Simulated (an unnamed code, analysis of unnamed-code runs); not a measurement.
# F centre in CaF2: optical absorption band, PBE, part 2 of 2

How near does this set-up come to the measured optical absorption band? Subject: F centre in CaF2. Set-up: PBE, 96-site cell, measured lattice, 420 eV, k: the zone centre alone. The model is a cell of 96 host atoms with 1 F taken out. The excitation energy is a difference of total energies with one electron moved up within one spin channel. The measured lattice removes the functional's error in the volume.

unnamed code; PBE, 96-site cell, measured lattice, 420 eV, k: the zone centre alone.

So far, integral of the absolute spin density (μB): step 2 (relaxation, charge 0) 1.01.

## 3. Ground state

Both spins' levels are needed to pick the two between which the electron moves, so the ground state is solved with empty bands.

This step: plane-wave PAW DFT, PBE; single point of a defect supercell.

ground/input.yaml reads:

```yaml
crystal:
  lattice:
    - [10.924, 0.0, 0.0]
    - [0.0, 10.924, 0.0]
    - [0.0, 0.0, 10.924]
  atoms:
    - { symbol: Ca, position: [4.1742e-05, 4.1742e-05, 4.1742e-05] }
    - { symbol: Ca, position: [0.000446755, 0.250049317, 0.250049317] }
[... 3 atom lines left out ...]
    - { symbol: F, position: [0.12761228, 0.375, 0.375] }
    - { symbol: F, position: [0.375, 0.12761228, 0.375] }
    - { symbol: F, position: [0.375, 0.375, 0.12761228] }
[... 2 atom lines left out ...]
    - { symbol: F, position: [0.375458293, 0.124613672, 0.124613672] }
[... 3 atom lines left out ...]
    - { symbol: Ca, position: [0.248566812, 0.248566812, 0.501433188] }
[... 3 atom lines left out ...]
    - { symbol: F, position: [0.375, 0.375, 0.62238772] }
[... 1 atom line left out ...]
    - { symbol: F, position: [0.124613672, 0.374541707, 0.625386328] }
[... 4 atom lines left out ...]
    - { symbol: Ca, position: [0.248566812, 0.501433188, 0.248566812] }
[... 3 atom lines left out ...]
    - { symbol: F, position: [0.375, 0.62238772, 0.375] }
[... 18 atom lines left out ...]
    - { symbol: Ca, position: [0.501433188, 0.248566812, 0.248566812] }
[... 3 atom lines left out ...]
    - { symbol: F, position: [0.62238772, 0.375, 0.375] }
[... 30 atom lines left out ...]
    - { symbol: Ca, position: [0.501433188, 0.501433188, 0.501433188] }
[... 10 atom lines left out ...]
    - { symbol: F, position: [0.875, 0.875, 0.875] }
basis:
  ecutwfc: 420
  xc_grid: 2
hamiltonian:
  xc: pbe
kpoints:
  mp_grid: { grid: [1, 1, 1] }
magnetization:
  spin_polarized: true
  initial_magnetization: 1
  spin_locking: { lock_magnetization: hard }
scf:
  occupations: { method: fermi_dirac, width: 0.01 }
  max_iter: 120
  n_extra_bands: 30
  lower_state_search: "off"
output:
  forces: true
  eigenvalues: true
  eigenstates: { localisation: true }
checkpoint:
  read: "../relax.run"
  write: "../ground.run"
  compress: false
  write_wavefunctions: true
  write_every: 100000
```

Run with:

```bash
$ dft run input.yaml --threads 2 --pin off --max-ram 4710MiB --backend cpu --events-out ev --progress --plain --runs-dir out
```

Numbers of over 12 decimals in the logs are rounded to 6 here.

Output:

```text
[...]
Warning: the band count 411 (scf.n_extra_bands) hosts the net moment |M| = 1.0000 μB (N_el = 761) but caps the reachable moment at 2·n_bands − N_el = 61.0000 μB, below the 476 bands that the automatic rule leaves for it — a moment growing past the seed, or [...]
[...]
Crystal: 95 atoms, lattice volume = 1303.602 Å³
Basis set: ecut = 420 eV, 25533 PW (Γ), exchange–correlation on 150×150×150 points (8 copies of the dense FFT grid, shifted against one another)
Bands: 411, of which v1, the nominal top of the filled ones, is band 381 counted from 1 (380 counted from 0)
Symmetry: 24 space group operations
[...]
k-points: 1
[...]
Starting moments: Σ|m| = 1 μB on 95 of 95 sites; this step starts from the density that it was given
[...]
--- Forces (eV/Å), atoms counted from 1 ---
  atom   1  Ca    -0.00062203    -0.00062203    -0.00062203
  atom   2  Ca    -0.00637394    -0.00568351    -0.00568351
  [... 3 atoms left out ...]
  atom   6  F      0.00894650     0.00000000     0.00000000
  atom   7  F     -0.00000000     0.00894650    -0.00000000
  atom   8  F     -0.00000000     0.00000000     0.00894650
  [... 6 atoms left out ...]
  atom  15  Ca     0.01338390     0.01338390    -0.01338390
  [... 3 atoms left out ...]
  atom  19  F     -0.00000000     0.00000000    -0.00894650
  [... 6 atoms left out ...]
  atom  26  Ca     0.01338390    -0.01338390     0.01338390
  [... 3 atoms left out ...]
  atom  30  F     -0.00000000    -0.00894650    -0.00000000
  [... 18 atoms left out ...]
  atom  49  Ca    -0.01338390     0.01338390     0.01338390
  [... 3 atoms left out ...]
  atom  53  F     -0.00894650     0.00000000     0.00000000
  [... 30 atoms left out ...]
  atom  84  Ca    -0.01338390    -0.01338390    -0.01338390
  [... 11 atoms left out ...]
  max |Σ_I F_I| component: 7.37e-18 eV/Å
--- Band table (eV) ---
[...]
[key lines of the parts left out:]
SCF converged after 2 iterations
Magnetization: 1.0000 μB (381.0000 up, 380.0000 down)
Free energy (F): -109261.497185 eV
Fermi energy:    9.402983 (↑ 9.800477, ↓ 6.603511) eV
```

Wall time 41 s (2 threads of Arm Neoverse V1, shared host); peak memory 2.8 GiB.

Read from the output:

* free energy: -109261.4972 eV
* total moment: 1 μB
* integral of the absolute spin density: 1.012 μB
* spin contamination: 4.70e-4

From eigenstates.tsv, first k-point; energies on the run's zero. The participation number counts the atoms that a state is spread over, of 95; bands count from 0.

| spin | band | energy (eV) | occupation | participation | largest share on | share |
| --- | --- | --- | --- | --- | --- | --- |
| down | 374 | 3.177 | 1.00 | 48.9 | F41 | 0.02 |
| down | 375 | 3.177 | 1.00 | 49.5 | F66 | 0.03 |
| down | 376 | 3.177 | 1.00 | 49.5 | F23 | 0.03 |
| down | 377 | 3.256 | 1.00 | 59.8 | F94 | 0.02 |
| down | 378 | 3.256 | 1.00 | 59.8 | F20 | 0.02 |
| down | 379 | 3.256 | 1.00 | 59.8 | F82 | 0.02 |
| down | 380 | 9.940 | 0.00 | 17.4 | Ca15 | 0.10 |
| down | 381 | 10.895 | 0.00 | 61.5 | Ca15 | 0.05 |
| down | 382 | 11.341 | 0.00 | 53.3 | Ca49 | 0.06 |
| down | 383 | 11.341 | 0.00 | 53.4 | Ca49 | 0.06 |
| down | 384 | 11.341 | 0.00 | 50.8 | Ca84 | 0.05 |
| up | 375 | 3.176 | 1.00 | 50.0 | F35 | 0.03 |
| up | 376 | 3.176 | 1.00 | 49.9 | F59 | 0.03 |
| up | 377 | 3.254 | 1.00 | 59.3 | F33 | 0.02 |
| up | 378 | 3.254 | 1.00 | 59.3 | F45 | 0.02 |
| up | 379 | 3.254 | 1.00 | 59.3 | F89 | 0.02 |
| up | 380 | 8.866 | 1.00 | 10.1 | Ca15 | 0.14 |
| up | 381 | 10.735 | 0.00 | 89.5 | Ca15 | 0.02 |
| up | 382 | 11.263 | 0.00 | 30.2 | Ca84 | 0.09 |
| up | 383 | 11.263 | 0.00 | 28.3 | Ca49 | 0.09 |
| up | 384 | 11.263 | 0.00 | 29.5 | Ca84 | 0.09 |
| up | 385 | 11.545 | 0.00 | 50.7 | Ca62 | 0.05 |

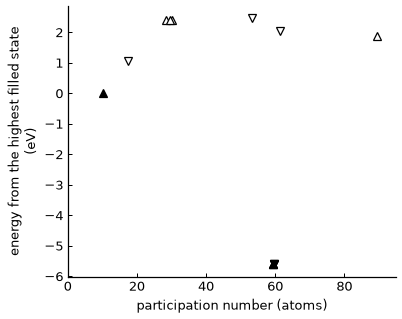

States next to the filling edge at the first k-point: energy against spread. Filled marks are occupied, open marks empty; triangles up and down are the spins.

Under PBE at the zone centre alone, the highest filled state is spin up, spread over 10 of 95 atoms, and the lowest empty one, 1.07 eV above it, is spin down, spread over 17 of 95 atoms.

The atoms' spheres hold 0.21 of the 1 μB, none over 0.03 μB.

## 4. Excited state at the ground state's structure

One electron is moved to the upper level and held there by its overlap; at the ground state's structure the energy difference is the vertical absorption.

This step: plane-wave PAW DFT, PBE; single point of a defect supercell.

excited/input.yaml, as its differences from ground/input.yaml of step 3:

```diff
@@ -44,4 +44,9 @@
 scf:
-  occupations: { method: fermi_dirac, width: 0.01 }
-  max_iter: 120
+  occupations:
+    method: fermi_dirac
+    width: 0.01
+    excite:
+      from: { channel: up, k: 0, band: v1, track: overlap }
+      to: { channel: up, k: 0, band: [c2, c4], track: overlap }
+  max_iter: 150
   n_extra_bands: 30
@@ -50,7 +55,5 @@
   forces: true
-  eigenvalues: true
-  eigenstates: { localisation: true }
 checkpoint:
-  read: "../relax.run"
-  write: "../ground.run"
+  read: "../ground.run"
+  write: "../excited.run"
   compress: false
```

Output:

```text
[...]
Crystal: 95 atoms, lattice volume = 1303.602 Å³
Basis set: ecut = 420 eV, 25533 PW (Γ), exchange–correlation on 150×150×150 points (8 copies of the dense FFT grid, shifted against one another)
Bands: 411, of which v1, the nominal top of the filled ones, is band 381 counted from 1 (380 counted from 0)
Symmetry: 24 space group operations
[...]
k-points: 1
Excitation: hole v1 ↑ at k 0, (0, 0, 0); particle c2 to c4 ↑ at k 0, (0, 0, 0); 1.000000e0 electrons a cell; the bands as a deck names them, k counted from 0 among the points solved; in brackets its point in fractional reciprocal coordinates
[...]
iter 1 solved again at ethr=1.08e-12 eV; its pass at ethr=3.10e-3 eV (dr2=8.25e-9 eV) is discarded
[...]
--- Forces (eV/Å), atoms counted from 1 ---
  atom   1  Ca     0.00402755     0.00402755     0.00402755
  atom   2  Ca     0.00647095    -0.05915014    -0.05915014
  [... 3 atoms left out ...]
  atom   6  F      0.33857057     0.00000000     0.00000000
  atom   7  F     -0.00000000     0.33857057    -0.00000000
  atom   8  F     -0.00000000     0.00000000     0.33857057
  [... 6 atoms left out ...]
  atom  15  Ca    -0.37595221    -0.37595221     0.37595221
  [... 3 atoms left out ...]
  atom  19  F     -0.00000000     0.00000000    -0.33857057
  [... 6 atoms left out ...]
  atom  26  Ca    -0.37595221     0.37595221    -0.37595221
  [... 3 atoms left out ...]
  atom  30  F     -0.00000000    -0.33857057    -0.00000000
  [... 18 atoms left out ...]
  atom  49  Ca     0.37595221    -0.37595221    -0.37595221
  [... 3 atoms left out ...]
  atom  53  F     -0.33857057     0.00000000     0.00000000
  [... 30 atoms left out ...]
  atom  84  Ca     0.37595221     0.37595221     0.37595221
  [... 11 atoms left out ...]
  max |Σ_I F_I| component: 1.33e-16 eV/Å
--- Band table (eV) ---
[...]
[key lines of the parts left out:]
Converged-ψ floor refinement (derivative, response, wavefunction or occupation consumer): ⟨swp⟩=1.5  Hψ=1647  notcnv=0
SCF converged after 13 iterations
Magnetization: 1.0000 μB (381.0000 up, 380.0000 down)
Free energy (F): -109258.994411 eV
Fermi energy:    6.171257 (↑ 7.038715, ↓ 6.168248) eV  (of the remaining states, beside the excitation)
```

The job ended after 1.8 min (2 threads; peak memory 2.8 GiB).

In the SCF lines HF is the Harris–Foulkes energy and dr2 the Hartree energy of the density residual, in eV; the loop may stop once dr2 is under the threshold and the program's other checks hold. Hψ counts applications of the Hamiltonian.

This step gave:

- free energy: -109258.9944 eV
- total moment: 1 μB
- integral of the absolute spin density: 1.004 μB
- spin contamination: 5.53e-4

## 5. Results

- difference of the two Kohn-Sham levels: 2.40 eV
- vertical absorption energy: 2.50 eV
- time of the whole chain: 6.2 min on 2 threads

What this shows: Vertical absorption energy: computed 2.50 eV, measured 3.3 eV; 0.80 eV below the measurement. The excited 2p-like state of an F centre is diffuse and lies near the conduction band, so small cells and semilocal functionals mix it with band states. The measured peak is a vertical transition broadened by phonons.

[Logs are printed without paths, hosts, clocks, repeated set-up lines and the standing remarks that a program may print on its own settings, such as how far it seeks lower states.]

[Hosts, paths, dates, database ids (printed as entryN), source tags and the programs' standing remarks are cut or masked in the printed files.]

[For some hosts the program warned that the k-mesh of the response run may be too coarse for force constants and the static dielectric constant; such warnings are not shown here.]
